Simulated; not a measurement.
## Electronic structure of Ga$_{2}$CuP$_{2}$ (slab) in real space

The calculation's input:

```
crystal:
  lattice:
    - [3.8511296008, 0.0, 0.0]
    - [-1.9255648004, 3.3351760676, 0.0]
    - [0.0, 0.0, 21.2288384494]
  atoms:
    - { symbol: P, position: [0.0, 0.0, 0.1884229328] }
    - { symbol: Ga, position: [0.3333333333, 0.6666666667, 0.2254531518] }
    - { symbol: P, position: [0.3333333333, 0.6666666667, 0.3463227134] }
    - { symbol: Ga, position: [0.6666666667, 0.3333333333, 0.3734937485] }
    - { symbol: Cu, position: [0.8333333333, 0.6666666667, 0.5289426681], spin: 1.0 }
basis:
  ecutwfc: 420
kpoints:
  mp_grid: { grid: [9, 9, 1] }
hamiltonian:
  xc: pbe
  pseudopotentials: { kind: paw, paw: { folder: soft_1 } }
  dispersion: d3bj
scf:
  occupations: { method: gaussian, width: 0.05 }
output:
  forces: true
  eigenvalues: true
  populations: true
  write_density: true
  write_potential: true
  elf: true
  volumetric_format: npy
magnetization:
  spin_polarized: true
efield:
  axis: 3
  dipole_correction: true
  ramp_width: 0.04
```

Command:

```sh
dft run input.yaml --threads 1 --pin off --max-ram 3072MiB --backend cpu --events-out ev --progress --plain --runs-dir out
```

A point of a scan over the structure, not its minimum; not relaxed (largest force 0.6 eV/Å); PAW files of the earlier set (soft_1); the program warned that a starting moment wasn't kept; spin-polarised, but the moments vanished.

Computed with DFT PBE+D3(BJ), scalar-relativistic, plane waves, PAW.

Core electrons are frozen (PAW), and the valence fields are smoothed inside the atomic spheres.

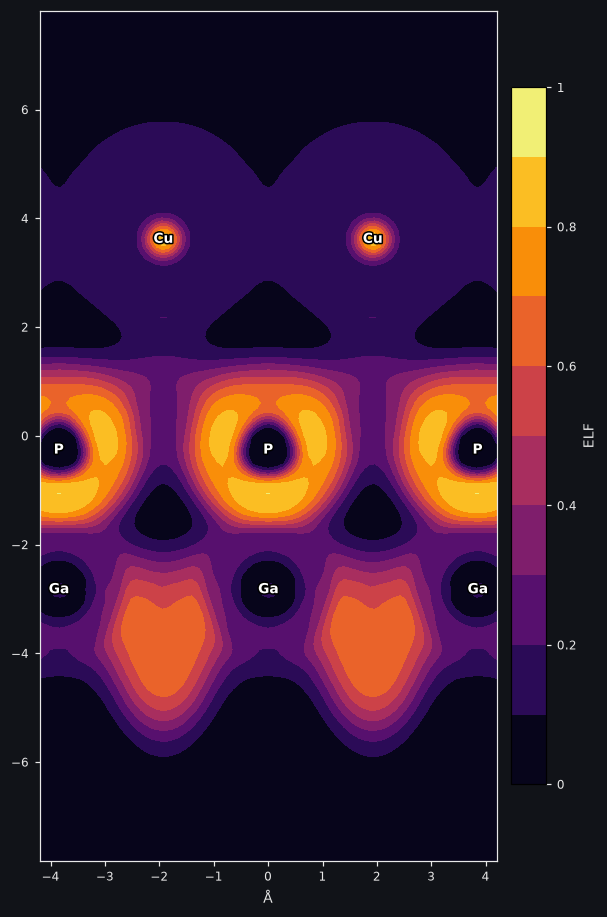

Figure 1. Electron localisation function on the (010) plane of the calculation cell, a cut from vacuum to vacuum.

Question: Interpret the plot.

Answer:
- The plane passes through Ga, P and Cu nuclei.
- Ga–P (2.57 Å): the ELF peaks at about 0.90 in the valence shell of P, 0.8 Å from its nucleus, and is about 0.65 at the midpoint.
- The features right at Cu lie inside the PAW spheres, where the map follows smoothed inner orbitals and isn't to be read closely.

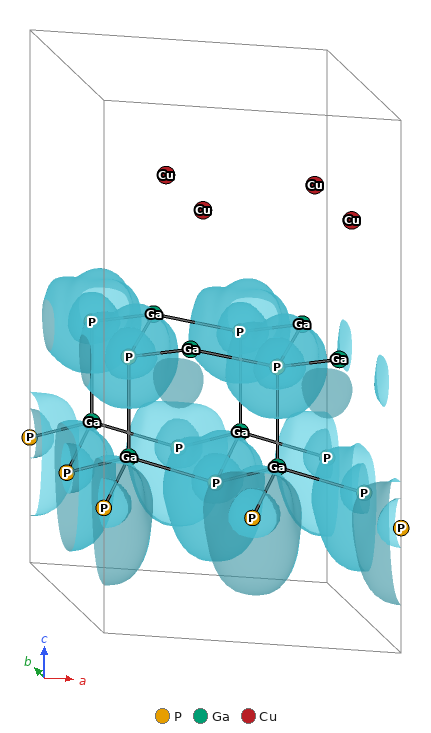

Figure 2. Isosurface of the ELF at 0.65 (cyan), seen slightly off an axis. Only the valence region is drawn (cores and ρ < 0.01 e/Å³ removed). Sticks mark near contacts.

Question: Where are the electrons localised?

Answer: The ELF exceeds this value in one region on P in which the atom's valence shell and bonds are merged and one region wrapped around P (its valence shell), counted in one cell of 5 atoms. Counts are for one cell; the picture repeats the cell along the surface. Along the contacts the grid gives the following. Ga–P (2.30 Å): the ELF peaks at about 0.90 in the valence shell of P, 0.9 Å from its nucleus, and is about 0.75 at the midpoint. Ga–Cu (3.48 Å): the ELF is about 0.25 at the midpoint (no localised pair shows between them).

Question: Does the calculation make it a metal, or give it a gap?

Answer: It is gapless in this calculation (a metal or semimetal).

Timing: the PBE+D3(BJ) single point behind this (5 atoms in its input) took 89 s (wall time) on one thread of Intel Xeon Platinum 8488C (Sapphire Rapids), with a peak memory of 0.71 GiB. The host was shared, and the program was a development build.
